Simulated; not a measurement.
# AlSiH₅: one structure at several levels

Aim: energy, forces and dipole at a structure displaced at random from a GFN2-xTB minimum, from CCSD(T) and from density functionals.

Computed with an electronic-structure code, Gaussian basis. Level: single points in def2-TZVPP.

Cores are frozen in the correlated methods. B3LYP uses VWN-RPA correlation.

### 1 Starting geometry

SMILES `[AlH2][SiH3]`, 7 atoms, charge 0, spin multiplicity 1.

Atoms are counted from 1 here; the program's logs count them from 0.

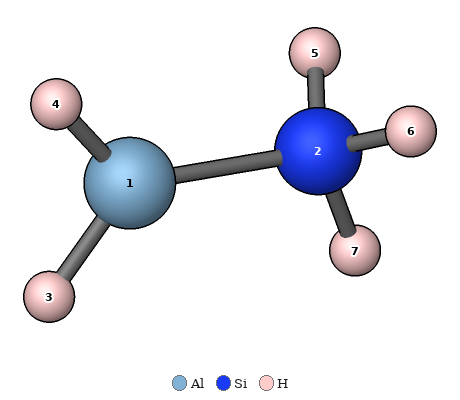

The starting geometry (aluminium light blue, silicon blue, hydrogen pink); atoms are numbered from 1 in the order of the file.

Coordinates:

```mol
AlH5Si
  3D, bonds by distance, orders not assigned

  7  6  0  0  0  0  0  0  0  0999 V2000
   -0.3863   -1.3051    0.0976 Al  0  0
    0.1986    1.0160   -0.0227 Si  0  0
    0.5781   -2.5183    0.5497 H   0  0
   -1.6834   -1.9996   -0.2584 H   0  0
    0.1185    1.4819   -1.3915 H   0  0
   -0.5150    1.9201    0.7262 H   0  0
    1.6699    1.2578    0.3135 H   0  0
  1  2  8  0
  1  3  8  0
  1  4  8  0
  2  5  8  0
  2  6  8  0
  2  7  8  0
M  END
```

### 2 CCSD(T)/def2-TZVPP

File run/in.yaml:

```yaml
crystal:
  periodic: [false, false, false]
  atoms:
    - {symbol: Al, position_ang: [-0.386300, -1.305100, 0.097600]}
    - {symbol: Si, position_ang: [0.198600, 1.016000, -0.022700]}
    - {symbol: H, position_ang: [0.578100, -2.518300, 0.549700]}
    - {symbol: H, position_ang: [-1.683400, -1.999600, -0.258400]}
    - {symbol: H, position_ang: [0.118500, 1.481900, -1.391500]}
    - {symbol: H, position_ang: [-0.515000, 1.920100, 0.726200]}
    - {symbol: H, position_ang: [1.669900, 1.257800, 0.313500]}
basis:
  gaussian: {orbitals: def2-TZVPP}
correlation: {method: ccsd_t}
output: {forces: true}
```

The command line of these runs was not kept.

The log of the run:

```text
Functional definition: HF
  name "HF"
  cite "Fock, Z. Phys. 61, 126 (1930) doi:10.1007/BF01340294"
  parent pbe
  exchange = exact_x
  correlation = 0
867 factors; integrals over basis functions are off by at most 1.4e-3 eV
mean field evaluation 1: about -14522.6546 eV, gradient 1.3e1 eV
mean field evaluation 2: about -14522.6563 eV, gradient 1.3e1 eV
mean field evaluation 4: about -14523.7194 eV, gradient 1.0e0 eV
mean field evaluation 8: about -14523.7254 eV, gradient 5.5e-4 eV
mean field -14523.72540196 eV, -533.7370639872 hartree, gradient 3.5e-6 eV, S^2 0.000000; 0 other end points of the search recorded, 0 dependent functions left out
10 core orbitals not correlated: weight in the atoms' cores, before any rotation towards them, 1.000 or more for the frozen orbitals, at most 0.000 for the correlated occupied ones
reference -14523.72540196 eV, -533.7370639872 hartree; 6, 6 occupied and 138, 138 virtual orbitals, 867 factors
second order -5.87066736 eV of doubles, -0.00000000 eV of singles
cycle   1  -6.74983218 eV  change   -8.8e-1 eV  update   7.2e-2
cycle   2  -7.08020094 eV  change   -3.3e-1 eV  update   2.5e-2
cycle   3  -7.09373928 eV  change   -1.4e-2 eV  update   6.7e-3
cycle   4  -7.09072576 eV  change    3.0e-3 eV  update   2.5e-3
cycle   5  -7.08991149 eV  change    8.1e-4 eV  update   7.6e-4
cycle   6  -7.08982684 eV  change    8.5e-5 eV  update   2.3e-4
cycle   7  -7.08986615 eV  change   -3.9e-5 eV  update   7.1e-5
cycle   8  -7.08988669 eV  change   -2.1e-5 eV  update   2.2e-5
cycle   9  -7.08988457 eV  change    2.1e-6 eV  update   8.0e-6
perturbative correction -0.19064187 eV, -0.0070059595 hartree
the calculation of the forces begins
mean field evaluation 16: about -14523.7242 eV, gradient 1.1e-1 eV
Total energy: -14531.00592839 eV, -534.0046183989 hartree
Atom 0 at    -0.386300    -1.305100     0.097600 Å, force     0.855908    -1.036228     0.488027 eV/Å
Atom 1 at     0.198600     1.016000    -0.022700 Å, force     2.415567    -0.848787    -0.751128 eV/Å
Atom 2 at     0.578100    -2.518300     0.549700 Å, force     0.188381     0.529617    -0.003542 eV/Å
Atom 3 at    -1.683400    -1.999600    -0.258400 Å, force    -1.202098    -0.032446    -0.394642 eV/Å
Atom 4 at     0.118500     1.481900    -1.391500 Å, force    -0.194070     0.143110    -0.817405 eV/Å
Atom 5 at    -0.515000     1.920100     0.726200 Å, force    -1.456138     1.496303     1.479236 eV/Å
Atom 6 at     1.669900     1.257800     0.313500 Å, force    -0.607550    -0.251569    -0.000545 eV/Å
Dipole moment:    -0.078140     0.103657     0.015129 e Å
```

Run time: 21 s. Hardware: 4 threads, shared host; peak memory 1.8 GiB.

### 3 PBE0-D4/def2-TZVPP

Edit run/in.yaml of step 2 so:

```diff
@@ -12,3 +12,3 @@
   gaussian: {orbitals: def2-TZVPP}
-correlation: {method: ccsd_t}
-output: {forces: true}
+hamiltonian: {xc: pbe0, dispersion: d4}
+output: {forces: true, orbitals: {seedname: orbitals}}
```

The log in run was not kept; the run's report gives a total energy of -14548.676459 eV.

It took 1.1 s on 4 threads, shared host; peak memory 0.26 GiB.

### 4 wB97M-V/def2-TZVPP

Edit run/in.yaml of step 3 so:

```diff
@@ -12,3 +12,3 @@
   gaussian: {orbitals: def2-TZVPP}
-hamiltonian: {xc: pbe0, dispersion: d4}
-output: {forces: true, orbitals: {seedname: orbitals}}
+hamiltonian: {xc: {name: wB97M-V}}
+output: {forces: true}
```

The log in run was not kept; the run's report gives a total energy of -14553.609647 eV.

Wall time 3.5 s (4 threads, shared host); peak memory 0.35 GiB.

### 5 r2SCAN-D4/def2-TZVPP

Edit run/in.yaml of step 4 so:

```diff
@@ -12,3 +12,3 @@
   gaussian: {orbitals: def2-TZVPP}
-hamiltonian: {xc: {name: wB97M-V}}
+hamiltonian: {xc: r2scan, dispersion: d4}
 output: {forces: true}
```

The log in run was not kept; the run's report gives a total energy of -14553.610885 eV.

Run time: 1.6 s. Hardware: 4 threads, shared host; peak memory 0.17 GiB.

### 6 PBE-D4/def2-TZVPP

Edit run/in.yaml of step 5 so:

```diff
@@ -12,3 +12,3 @@
   gaussian: {orbitals: def2-TZVPP}
-hamiltonian: {xc: r2scan, dispersion: d4}
+hamiltonian: {xc: pbe, dispersion: d4}
 output: {forces: true}
```

The log of the run:

```text
Functional definition: PBE
  name "PBE"
  cite "Perdew, Burke & Ernzerhof, Phys. Rev. Lett. 77, 3865 (1996) doi:10.1103/PhysRevLett.77.3865"
[... 1 set-up line as earlier in the session ...]
  parameter kappa = 0.804
  parameter beta = 0.06672455060314922
  exchange = pbe_x(kappa = kappa, mu = beta*pi^2/3)
  correlation = pbe_c(beta = beta)
852 factors; their error is unknown
mean field evaluation 1: about -14544.9722 eV, gradient 2.2e1 eV
mean field evaluation 2: about -14545.8393 eV, gradient 1.8e1 eV
mean field evaluation 4: about -14547.0011 eV, gradient 6.1e-1 eV
mean field evaluation 8: about -14546.9821 eV, gradient 1.4e-1 eV
mean field evaluation 16: about -14546.9821 eV, gradient 1.5e-5 eV
mean field -14546.98211038 eV, -534.5917322580 hartree, gradient 1.5e-5 eV, S^2 0.000000; 0 other end points of the search recorded, 0 dependent functions left out
the calculation of the forces begins
reference -14546.98215788 eV, -534.5917340034 hartree; 16, 16 occupied and 138, 138 virtual orbitals, 852 factors
Total energy: -14547.08351728 eV, -534.5954588928 hartree
Atom 0 at    -0.386300    -1.305100     0.097600 Å, force     0.899904    -0.715843     0.456690 eV/Å
Atom 1 at     0.198600     1.016000    -0.022700 Å, force     2.278641    -1.200422    -0.660271 eV/Å
Atom 2 at     0.578100    -2.518300     0.549700 Å, force     0.267988     0.374946     0.037594 eV/Å
Atom 3 at    -1.683400    -1.999600    -0.258400 Å, force    -1.315974    -0.140058    -0.420551 eV/Å
Atom 4 at     0.118500     1.481900    -1.391500 Å, force    -0.192914     0.221973    -1.013702 eV/Å
Atom 5 at    -0.515000     1.920100     0.726200 Å, force    -1.547351     1.649824     1.569132 eV/Å
Atom 6 at     1.669900     1.257800     0.313500 Å, force    -0.390294    -0.190419     0.031109 eV/Å
Dipole moment:    -0.066529     0.108188     0.009936 e Å
```

Wall time 0.9 s (4 threads, shared host); peak memory 0.15 GiB.

### 7 B3LYP-D4/def2-TZVPP

Edit run/in.yaml of step 6 so:

```diff
@@ -12,3 +12,3 @@
   gaussian: {orbitals: def2-TZVPP}
-hamiltonian: {xc: pbe, dispersion: d4}
+hamiltonian: {xc: {name: B3LYP}, dispersion: d4}
 output: {forces: true}
```

The log in run was not kept; the run's report gives a total energy of -14556.874916 eV.

Wall time 1.1 s (4 threads, shared host); peak memory 0.26 GiB.

### 8 HSE06-D4/def2-TZVPP

Edit run/in.yaml of step 7 so:

```diff
@@ -12,3 +12,3 @@
   gaussian: {orbitals: def2-TZVPP}
-hamiltonian: {xc: {name: B3LYP}, dispersion: d4}
+hamiltonian: {xc: hse06, dispersion: d4}
 output: {forces: true}
```

The log in run was not kept; the run's report gives a total energy of -14548.300350 eV.

Wall time 1.4 s (4 threads, shared host); peak memory 0.27 GiB.

### 9 Comparison

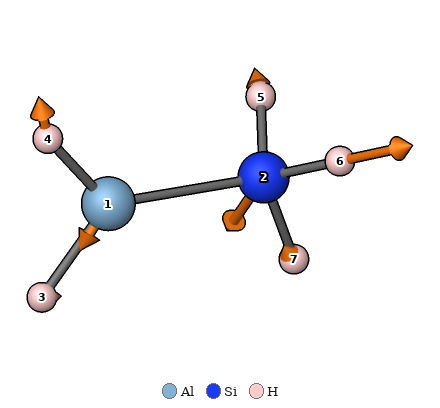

Forces at CCSD(T); the longest arrow is 2.67 eV/Å.

```
   method  RMS force component (eV/Å)  RMS error against CCSD(T) (eV/Å)  angle to CCSD(T) forces (°)  dipole (D)
  CCSD(T)                       0.946                         reference                    reference        0.63
  PBE0-D4                       0.952                             0.065                          3.9        0.63
  wB97M-V                       0.921                             0.054                          2.9        0.64
r2SCAN-D4                       0.944                             0.061                          3.7        0.65
   PBE-D4                       0.967                             0.146                          8.7        0.61
 B3LYP-D4                       0.928                             0.024                          1.0        0.64
 HSE06-D4                       0.953                             0.066                          4.0        0.63
```

Energy less the free neutral atoms in their ground states at the same level (atoms from separate runs):

| method | rung | energy less atoms (kJ/mol) | from CCSD(T) (kJ/mol) |
| --- | --- | --- | --- |
| PBE-D4 | GGA | -1698.3 | +12.4 |
| r2SCAN-D4 | meta-GGA | -1742.9 | -32.2 |
| PBE0-D4 | hybrid | -1707.5 | +3.2 |
| B3LYP-D4 | hybrid | -1745.5 | -34.8 |
| HSE06-D4 | screened hybrid | -1707.7 | +3.0 |
| wB97M-V | range-separated hybrid | -1745.5 | -34.8 |
| Hartree-Fock | wavefunction | -1346.3 | +364.4 |
| MP2 | wavefunction | -1672.2 | +38.5 |
| CCSD | wavefunction | -1701.8 | +8.9 |
| CCSD(T) | wavefunction | -1710.7 | 0 |

What each level took, beside its miss in the forces (shared host):

```csv
method,time,RMS force error (eV/Å)
CCSD(T),21 s,0
PBE0-D4,1.1 s,0.065
wB97M-V,3.5 s,0.054
r2SCAN-D4,1.6 s,0.061
PBE-D4,0.9 s,0.146
B3LYP-D4,1.1 s,0.024
HSE06-D4,1.4 s,0.066
```

### 10 What came out

| quantity | value |
| --- | --- |
| energy less free atoms, CCSD(T)/def2-TZVPP | -1710.7 kJ/mol |
| RMS force component | 0.921 to 0.967 eV/Å over the methods |
| RMS force error | PBE0-D4 0.065, wB97M-V 0.054, r2SCAN-D4 0.061, PBE-D4 0.146, B3LYP-D4 0.024, HSE06-D4 0.066 eV/Å |
| HOMO and LUMO, PBE0-D4 | -8.03 and -2.16 eV |
| T1 diagnostic | 0.013 |

What this shows: Against CCSD(T) the functionals' energies less atoms differ by -34.8 to +12.4 kJ/mol, PBE-D4 by +12.4 kJ/mol. The reference is not at the basis limit: in triple zeta CCSD(T) underbinds, which counts against methods that bind more; the gaps are no ranking. The forces of B3LYP-D4 come nearest to CCSD(T), those of PBE-D4 are farthest. Frozen-core CCSD(T) forces in triple zeta carry basis errors of their own, and this is one geometry, so small gaps rank nothing.
